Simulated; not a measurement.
# H on AlNi (110), part 2 of 4

This session takes AlNi and sets out to prepare the clean (110) slab, then compare the adsorption sites of H.

DFT PBE, scalar-relativistic, plane waves, PAW. The steps go on from the part before.

### Step 4. Start: H, top (Al)

Contents of input.yaml:

```yaml
crystal:
  lattice:
    - [5.786167035, 0.0, 0.0]
    - [0.0, 8.1828758951, 0.0]
    - [0.0, 0.0, 25.1371569213]
  atoms:
    - { symbol: Al, position: [0.0, 0.25, 0.3381448438] }
    - { symbol: Al, position: [0.0, 0.75, 0.3381448438] }
    - { symbol: Al, position: [0.5, 0.25, 0.3381448438] }
    - { symbol: Al, position: [0.5, 0.75, 0.3381448438] }
    - { symbol: Ni, position: [0.25, 0.5, 0.3381448438] }
    - { symbol: Ni, position: [0.25, 0.0, 0.3381448438] }
    - { symbol: Ni, position: [0.75, 0.5, 0.3381448438] }
    - { symbol: Ni, position: [0.75, 0.0, 0.3381448438] }
    - { symbol: Al, position: [0.0, 0.5, 0.419527117] }
    - { symbol: Al, position: [0.0, 0.0, 0.419527117] }
    - { symbol: Al, position: [0.5, 0.5, 0.419527117] }
    - { symbol: Al, position: [0.5, 0.0, 0.419527117] }
    - { symbol: Ni, position: [0.25, 0.75, 0.419527117] }
    - { symbol: Ni, position: [0.25, 0.25, 0.419527117] }
    - { symbol: Ni, position: [0.75, 0.75, 0.419527117] }
    - { symbol: Ni, position: [0.75, 0.25, 0.419527117] }
    - { symbol: Al, position: [0.0, 0.75, 0.5011006318] }
    - { symbol: Al, position: [0.0, 0.25, 0.5011006318] }
    - { symbol: Al, position: [0.5, 0.75, 0.5011006318] }
    - { symbol: Al, position: [0.5, 0.25, 0.5011006318] }
    - { symbol: Ni, position: [0.25, 0.0, 0.4995841186] }
    - { symbol: Ni, position: [0.25, 0.5, 0.4995841186] }
    - { symbol: Ni, position: [0.75, 0.0, 0.4995841186] }
    - { symbol: Ni, position: [0.75, 0.5, 0.4995841186] }
    - { symbol: Al, position: [0.0, 0.0, 0.5850198199] }
    - { symbol: Al, position: [0.0, 0.5, 0.5850198199] }
    - { symbol: Al, position: [0.5, 0.0, 0.5850198199] }
    - { symbol: Al, position: [0.5, 0.5, 0.5850198199] }
    - { symbol: Ni, position: [0.25, 0.25, 0.5780336426] }
    - { symbol: Ni, position: [0.25, 0.75, 0.5780336426] }
    - { symbol: Ni, position: [0.75, 0.25, 0.5780336426] }
    - { symbol: Ni, position: [0.75, 0.75, 0.5780336426] }
    - { symbol: H, position: [0.5, 0.5, 0.6454880743] }
basis:
  ecutwfc: 420
kpoints:
  mp_grid: { grid: [5, 4, 1] }
hamiltonian:
  xc: pbe
scf:
  occupations: { method: gaussian, width: 0.1 }
output:
  forces: true
  eigenvalues: true
relax:
  adjacent_minimum: "off"
  f_tol: 0.03
  max_steps: 70
  constraints: [{ sites: [0, 1, 2, 3, 4, 5, 6, 7, 8, 9, 10, 11, 12, 13, 14, 15] }]
efield:
  axis: 3
  dipole_correction: true
```

Launch:

```
$ dft run input.yaml --threads 4 --pin off --max-ram 10240MiB --backend cpu --events-out ev --progress --plain --runs-dir out
```

Standard output:

```text
Warning: RAYON_NUM_THREADS=4 ignored (pool sized by the plan → 4); use --threads N
Engine: dft, aarch64-unknown-linux-gnu
Pseudopotentials: kind: paw
Pseudopotential: Al, paw, valence charge 3, recommended cutoff 420 eV (normal), Al.paw
Pseudopotential: Ni, paw, valence charge 18, recommended cutoff 420 eV (normal), Ni.paw
Pseudopotential: H, paw, valence charge 1, recommended cutoff 420 eV (normal), H.paw
Functional definition: PBE
  parameter kappa = 0.804
  parameter beta = 0.06672455060314922
  exchange = pbe_x(kappa = kappa, mu = beta*pi^2/3)
  correlation = pbe_c(beta = beta)
Crystal: 33 atoms, lattice volume = 1190.181 Å³
Basis set: ecut = 420 eV, 23237 PW (Γ), exchange–correlation on 80×120×360 points (8 copies of the dense FFT grid, shifted against one another)
Bands: 203, of which v1, the nominal top of the filled ones, is band 169 counted from 1 (168 counted from 0)
Symmetry: 4 space group operations
Space group: Pmm2 (ITA 25), of the structure as read, at distance tolerance 1.1e-4 Å
k-points: 9 of 20
Non-local potential: Al, projectors of the file, l = 0: 2, l = 1: 2, l = 2: 1
Non-local potential: Ni, projectors of the file, l = 0: 3, l = 1: 2, l = 2: 3, l = 3: 1
Non-local potential: H, projectors of the file, l = 0: 2, l = 1: 1
PAW form: soft (Blöchl's): semilocal exchange-correlation on the pseudo side does not see the compensation charge
PAW one-centre angular grid: Al, 110 points (default); XC on 64 Gauss nodes
PAW one-centre angular grid: Ni, 590 points (default); XC on 64 Gauss nodes
PAW one-centre angular grid: H, 110 points (default); XC on 64 Gauss nodes
Initial density: superposition of atomic densities (neutral atoms: chi_scale 0, normalization atom), corrected by the library's trained network
Initial wavefunctions: pseudopotential atomic-orbital guess
Functional: x = pbe(κ = 0.804, μ = 0.2195149727645171), c = pbe(β = 0.06672455060314922)
SCF iter   1: F=—  HF=-102062.090400 eV  |F-HF|=—  |Δ(HF+E_count)|=         —  Δρ=3.56e-3  dr2=4.02e-1  ethr=1.77e-3  p=-0.056 e·Å  D=-8.59e-3 V/Å  ΔV_dip=0.22 eV  dr2_dipole=8.38e-2  V_vac-E_F(+/−)=5.01/4.80 eV  ⟨swp⟩=10.4  Hψ=8882  notcnv=0  defer=44
efield: sawtooth ramp at fractional position 0.9418 (placed from the atoms, in the widest stretch of the axis that holds none; the zero of the levels goes with the place), width 0.1000; the density the first Hamiltonian is built on has a dipole p = -0.056 e·Å; the dipole correction subtracts the counter field D = -8.59e-3 V/Å, which shifts the + side's vacuum level by +0.22 eV against the − side's; the planar-averaged density in the ramp window peaks in size at 3.6e-5 e/Å³
preconditioner: auto → LDOS  [metal: Δε(μ)=0.011 eV  Ē_g=5.695 eV  σ=0.100 eV  W_gap=0.06  n_scr=208 (ndim 8)  ℏωp=15.6 eV  f_vac=0.601  D(μ)=20.43/eV (n_scr^D=112)  β→1.0]
SCF iter   2: F=—  HF=-102062.097292 eV  |F-HF|=—  |Δ(HF+E_count)|=   6.89e-3  Δρ=2.19e-3  dr2=3.67e-2  ethr=1.19e-4  p=-0.015 e·Å  D=-2.28e-3 V/Å  ΔV_dip=0.06 eV  dr2_dipole=3.84e-4  V_vac-E_F(+/−)=4.90/4.84 eV  ⟨swp⟩=2.0  Hψ=3093  notcnv=0  defer=169
SCF iter   3: F=—  HF=-102062.098481 eV  |F-HF|=—  |Δ(HF+E_count)|=   1.19e-3  Δρ=2.00e-3  dr2=3.10e-2  ethr=1.09e-5  p=-0.020 e·Å  D=-3.07e-3 V/Å  ΔV_dip=0.08 eV  dr2_dipole=2.91e-6  V_vac-E_F(+/−)=4.90/4.82 eV  ⟨swp⟩=2.2  Hψ=2997  notcnv=0  defer=169
SCF iter   4: F=—  HF=-102062.096233 eV  |F-HF|=—  |Δ(HF+E_count)|=   2.25e-3  Δρ=1.72e-4  dr2=9.26e-4  ethr=9.20e-6  p=-0.017 e·Å  D=-2.64e-3 V/Å  ΔV_dip=0.07 eV  dr2_dipole=1.09e-4  V_vac-E_F(+/−)=4.90/4.83 eV  ⟨swp⟩=2.0  Hψ=2386  notcnv=0  defer=169
SCF iter   5: F=—  HF=-102062.096640 eV  |F-HF|=—  |Δ(HF+E_count)|=   4.08e-4  Δρ=1.53e-4  dr2=3.31e-4  ethr=2.75e-7  p=-0.016 e·Å  D=-2.39e-3 V/Å  ΔV_dip=0.06 eV  dr2_dipole=3.14e-5  V_vac-E_F(+/−)=4.90/4.84 eV  ⟨swp⟩=3.2  Hψ=3263  notcnv=0  defer=169
SCF iter   6: F=-102062.096692 eV  HF=-102062.096678 eV  |F-HF|=1.37e-5  |Δ(HF+E_count)|=   3.83e-5  Δρ=3.77e-5  dr2=1.70e-5  ethr=6.68e-9  p=-0.015 e·Å  D=-2.26e-3 V/Å  ΔV_dip=0.06 eV  dr2_dipole=2.01e-6  V_vac-E_F(+/−)=4.90/4.84 eV  ⟨swp⟩=21.8  Hψ=12240  notcnv=0
the search or the solves at the SCF's close seem to have found levels that the self-consistency loop had missed (the run counts 1). By its estimate they hold under 1e-12 electrons; where the run keeps them, the occupations were computed again with them
SCF 1 converged in 6 iterations: F = -102062.096692 eV  dr2 = 1.70e-5
relax step   1: F+E_penalty+E_count = -102062.09669212 eV  Δ(F+E_penalty+E_count) = +0.000e0 eV  max|allowed force component| = 1.526e0 eV/Å  Δτ_max = 0.0000 Å  (6 SCF iters, dr2 threshold 2.25e-5 eV, accepted)
[... 11 lines left out ...]
relax step   2: F+E_penalty+E_count = -102062.21559568 eV  Δ(F+E_penalty+E_count) = -1.189e-1 eV  max|allowed force component| = 4.708e-1 eV/Å  Δτ_max = 0.1107 Å  (5 SCF iters, dr2 threshold 1.00e-4 eV, accepted)
[... 10 lines left out ...]
relax step   3: F+E_penalty+E_count = -102062.25362634 eV  Δ(F+E_penalty+E_count) = -3.803e-2 eV  max|allowed force component| = 8.549e-2 eV/Å  Δτ_max = 0.0534 Å  (7 SCF iters, dr2 threshold 1.39e-5 eV, accepted)
[... 12 lines left out ...]
relax step   4: F+E_penalty+E_count = -102062.25637125 eV  Δ(F+E_penalty+E_count) = -2.745e-3 eV  max|allowed force component| = 2.649e-2 eV/Å  Δτ_max = 0.0568 Å  (9 SCF iters, accepted)
SCF converged after 9 iterations
Free energy (F): -102062.256371 eV
Harris-Foulkes:  -102062.256371 eV  (|F-HF|=1.00e-7)
Internal energy: -102062.150463 eV  (E = F + TS)
E sigma→0 (E₀):  -102062.203417 eV
Entropy (-TS):   -0.105908 eV (-3.209 meV/atom)
Fermi energy:    1.208621 eV
Dipole field:    D = -0.006086 V/Å  (p = -0.040027 e·Å, saw-weighted, corrected)
Work function:   Φ+ = 4.9961 eV   Φ− = 4.8431 eV
Levels:          The Fermi level and band energies are counted from a zero that moves with the ramp; work functions are not
--- Per-component energies (eV) ---
  E_band       = -9575.382701
  E_kinetic    = 4948.930628
  E_local      = -498346.339052  (includes V_loc(G=0)·N_el)
  E_nonlocal   = 10378.733061
  E_hartree    = 242124.720886
  E_xc         = -2003.758807
  E_vxc        = -2226.706175  (∫ρ·V_xc dr)
  E_paw        = -33614.461574  (= ΣΔE_a)
  E_vpaw       = -8577.801365  (= ΣTr[D̂ρ^β])
  E_aug_tail   = 0.006748  (compensation charges beyond the density's cutoff)
  E_efield     = 0.000122  (sawtooth field / dipole correction)
  E_vefield    = -1.666607  (∫n·V_field dr)
  E_ewald      = 174450.017525
  E_smearing   = -0.105908  (= −TS)
  E_closure    = 0.000000  (closes the sum)
  Σ components = -102062.256371   (vs F -102062.256371, Δ=0.00e0)
--- Forces (eV/Å), atoms counted from 1 ---
  atom   1  Al    -0.00000000     0.02842624    -0.44499958
  atom   2  Al    -0.00000000    -0.02842624    -0.44499958
  atom   3  Al    -0.00000000    -0.00859268    -0.50572048
  atom   4  Al    -0.00000000     0.00859268    -0.50572048
  atom   5  Ni    -0.03045774     0.00000000     0.65703334
  atom   6  Ni     0.05741647     0.00000000     0.60700047
  atom   7  Ni     0.03045774     0.00000000     0.65703334
  atom   8  Ni    -0.05741647     0.00000000     0.60700047
  atom   9  Al    -0.00000000     0.00000000    -0.26583654
  atom  10  Al    -0.00000000     0.00000000    -0.65921671
  atom  11  Al    -0.00000000     0.00000000    -0.37063929
  atom  12  Al    -0.00000000     0.00000000    -0.49829393
  atom  13  Ni     0.04786818    -0.02156796     0.29212773
  atom  14  Ni     0.04786818     0.02156796     0.29212773
  atom  15  Ni    -0.04786818    -0.02156796     0.29212773
  atom  16  Ni    -0.04786818     0.02156796     0.29212773
  atom  17  Al    -0.00000000    -0.00935810    -0.00783593
  atom  18  Al    -0.00000000     0.00935810    -0.00783593
  atom  19  Al     0.00000000    -0.00604624     0.00293712
  atom  20  Al     0.00000000     0.00604624     0.00293712
  atom  21  Ni     0.00280392     0.00000000     0.00894219
  atom  22  Ni     0.00678321     0.00000000     0.00109456
  atom  23  Ni    -0.00280392     0.00000000     0.00894219
  atom  24  Ni    -0.00678321     0.00000000     0.00109456
  atom  25  Al     0.00000000     0.00000000     0.00213280
  atom  26  Al    -0.00000000     0.00000000    -0.01476164
  atom  27  Al     0.00000000     0.00000000     0.00209481
  atom  28  Al     0.00000000     0.00000000     0.00494302
  atom  29  Ni    -0.00682036    -0.00736156     0.00515803
  atom  30  Ni    -0.00682036     0.00736156     0.00515803
  atom  31  Ni     0.00682036    -0.00736156     0.00515803
  atom  32  Ni     0.00682036     0.00736156     0.00515803
  atom  33  H     -0.00000000     0.00000000    -0.02648941
  max |Σ_I F_I| component: 2.05e-5 eV/Å
--- Band table (eV; the first three rows and the last of 9) ---
  k-point 0: bands = ["-102.1022", "-102.1022", "-102.1009", "-102.1009", "-102.0647", "-102.0634", "-102.0569", "-102.0556", "-101.7227", "-101.7227", "-101.7212", "-101.7212", "-101.6806", "-101.6793", "-101.6782", "-101.6769", "-62.5346", "-62.5346", "-62.5292", "-62.5291", "-62.5263", "-62.5263", "-62.5087", "-62.5087", "-62.5022", "-62.4993", "-62.4970", "-62.4951", "-62.4946", "-62.4913", "-62.4854", "-62.4776", "-62.4751", "-62.4684", "-62.4651", "-62.4632", "-62.4632", "-62.4614", "-62.4555", "-62.4532", "-62.2313", "-62.2311", "-62.2277", "-62.2276", "-62.2122", "-62.2116", "-62.2104", "-62.2099", "-62.1390", "-62.1389", "-62.1187", "-62.1187", "-62.0860", "-62.0851", "-62.0654", "-62.0644", "-62.0464", "-62.0463", "-62.0440", "-62.0439", "-61.9834", "-61.9816", "-61.9782", "-61.9765", "-9.3529", "-7.9143", "-7.2008", "-7.1391", "-6.0051", "-5.8434", "-5.7881", "-5.3125", "-5.0563", "-4.3524", "-4.2939", "-4.2098", "-4.2028", "-4.0780", "-3.9795", "-3.7370", "-3.5136", "-3.4819", "-3.3476", "-3.1302", "-3.0395", "-2.6042", "-2.6024", "-2.5182", "-2.4969", "-2.3246", "-2.2605", "-2.0869", "-2.0171", "-1.9667", "-1.9512", "-1.9345", "-1.8118", "-1.7335", "-1.7098", "-1.6922", "-1.6766", "-1.6132", "-1.4086", "-1.3708", "-1.3602", "-1.3573", "-1.2781", "-1.2277", "-1.2265", "-1.2061", "-1.1789", "-0.9899", "-0.9596", "-0.9319", "-0.9129", "-0.8881", "-0.8819", "-0.8662", "-0.8651", "-0.8593", "-0.8479", "-0.8085", "-0.8037", "-0.7573", "-0.7364", "-0.7151", "-0.6631", "-0.6597", "-0.6204", "-0.6005", "-0.5396", "-0.5283", "-0.5185", "-0.4929", "-0.4253", "-0.3772", "-0.3738", "-0.3630", "-0.3203", "-0.2772", "-0.2521", "-0.2455", "-0.1797", "-0.1654", "-0.1640", "-0.1583", "-0.1361", "-0.1323", "-0.0457", "-0.0136", "-0.0059", "0.0360", "0.0385", "0.0943", "0.1394", "0.2080", "0.2234", "0.2582", "0.2754", "0.3578", "0.3796", "0.3837", "0.4039", "0.4550", "0.4558", "0.6433", "0.7541", "0.7781", "0.8308", "0.9218", "1.2102", "1.3594", "1.4538", "1.6542", "2.1941", "2.7792", "2.8026", "2.9088", "3.1527", "3.1761", "3.2452", "3.2751", "3.4079", "3.8738", "3.9397", "3.9581", "4.2720", "4.6949", "4.9353", "4.9777", "4.9946", "5.0091", "5.0347", "5.1095", "5.3838", "5.4142", "5.6551", "5.6791", "5.8697", "6.1329", "6.2077", "6.3341", "6.5951"]
[... 3 lines left out ...]
--- Relaxed structure (4 steps of the walk, 4 accepted, 0 SCFs on fresh bases) ---
  F+E_penalty+E_count = -102062.25637125 eV   max|allowed force component| = 2.649e-2 eV/Å
  atoms:
    - { symbol: Al, position: [0.0, 0.24999999999999997, 0.3381448438] }
    - { symbol: Al, position: [0.0, 0.75, 0.3381448438] }
    - { symbol: Al, position: [0.49999999999999994, 0.24999999999999997, 0.3381448438] }
    - { symbol: Al, position: [0.49999999999999994, 0.75, 0.3381448438] }
    - { symbol: Ni, position: [0.24999999999999997, 0.49999999999999994, 0.3381448438] }
    - { symbol: Ni, position: [0.24999999999999997, 0.0, 0.3381448438] }
    - { symbol: Ni, position: [0.75, 0.49999999999999994, 0.3381448438] }
    - { symbol: Ni, position: [0.75, 0.0, 0.3381448438] }
    - { symbol: Al, position: [0.0, 0.49999999999999994, 0.419527117] }
    - { symbol: Al, position: [0.0, 0.0, 0.419527117] }
    - { symbol: Al, position: [0.49999999999999994, 0.49999999999999994, 0.419527117] }
    - { symbol: Al, position: [0.49999999999999994, 0.0, 0.419527117] }
    - { symbol: Ni, position: [0.24999999999999997, 0.75, 0.419527117] }
    - { symbol: Ni, position: [0.24999999999999997, 0.24999999999999997, 0.419527117] }
    - { symbol: Ni, position: [0.75, 0.75, 0.419527117] }
    - { symbol: Ni, position: [0.75, 0.24999999999999997, 0.419527117] }
    - { symbol: Al, position: [-9.586576062793662e-19, 0.7491564790103062, 0.49977556783358723] }
    - { symbol: Al, position: [-9.586576062793662e-19, 0.25084352098969365, 0.49977556783358723] }
    - { symbol: Al, position: [0.49999999999999994, 0.7509780008806795, 0.5012924407474703] }
    - { symbol: Al, position: [0.49999999999999994, 0.24902199911932027, 0.5012924407474703] }
    - { symbol: Ni, position: [0.2480596784719655, 0.0, 0.4984028322670057] }
    - { symbol: Ni, position: [0.2553149942978998, 0.49999999999999994, 0.5015486652895513] }
    - { symbol: Ni, position: [0.7519403215280345, 0.0, 0.4984028322670057] }
    - { symbol: Ni, position: [0.7446850057021003, 0.49999999999999994, 0.5015486652895513] }
    - { symbol: Al, position: [1.9139400261780813e-19, 0.0, 0.5852843661724075] }
    - { symbol: Al, position: [-1.148256945957748e-18, 0.49999999999999994, 0.5834326902581908] }
    - { symbol: Al, position: [0.49999999999999994, 0.0, 0.5831877798487932] }
    - { symbol: Al, position: [0.49999999999999994, 0.49999999999999994, 0.5894472100929059] }
    - { symbol: Ni, position: [0.2423658675661761, 0.24693177201126307, 0.5766442560855016] }
    - { symbol: Ni, position: [0.2423658675661761, 0.753068227988737, 0.5766442560855016] }
    - { symbol: Ni, position: [0.7576341324338238, 0.24693177201126307, 0.5766442560855016] }
    - { symbol: Ni, position: [0.7576341324338238, 0.753068227988737, 0.5766442560855016] }
    - { symbol: H, position: [0.49999999999999994, 0.49999999999999994, 0.65427740515038] }
```

Wall time 6.8 min (4 threads of Arm Neoverse V1, shared host); peak memory 4.8 GiB.

Step by step:

| step | energy from step 1 (eV/cell) | largest force component (eV/Å) |
| --- | --- | --- |
| 1 | 0.0000 | 1.5262 |
| 2 | -0.1189 | 0.4708 |
| 3 | -0.1569 | 0.0855 |
| 4 | -0.1597 | 0.0265 |

Step 1 is the start.

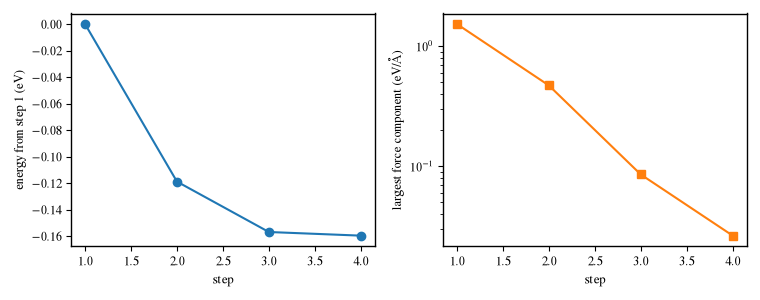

Energy and largest force along the relaxation.

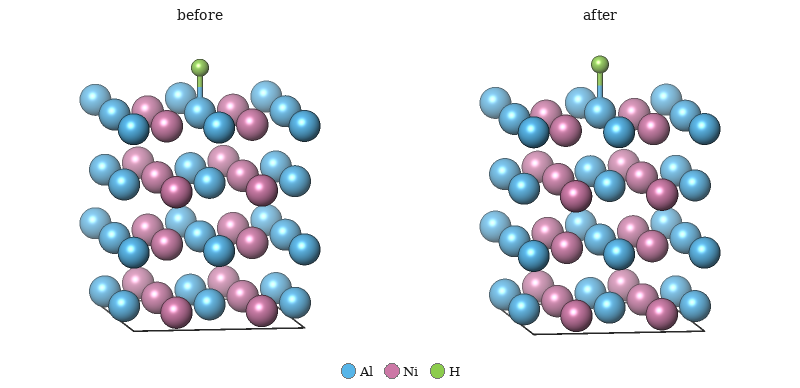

Before and after, at one scale.

From the log: work function 5.00 eV (top face), 4.84 eV (bottom face); dipole along +c -0.040 e·Å per cell.

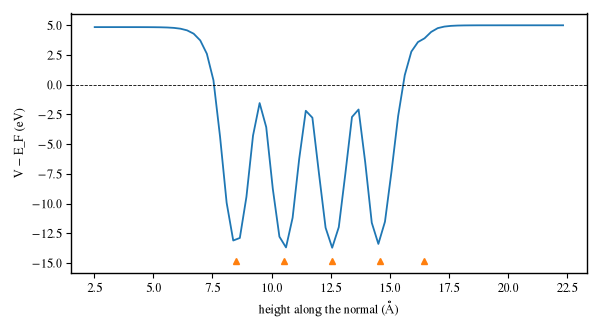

Plane-averaged electrostatic potential energy of an electron across the slab, counted from the Fermi level; triangles mark the atomic planes. The flat parts are the vacuum levels.

(Part 2 of 4 ends here.)
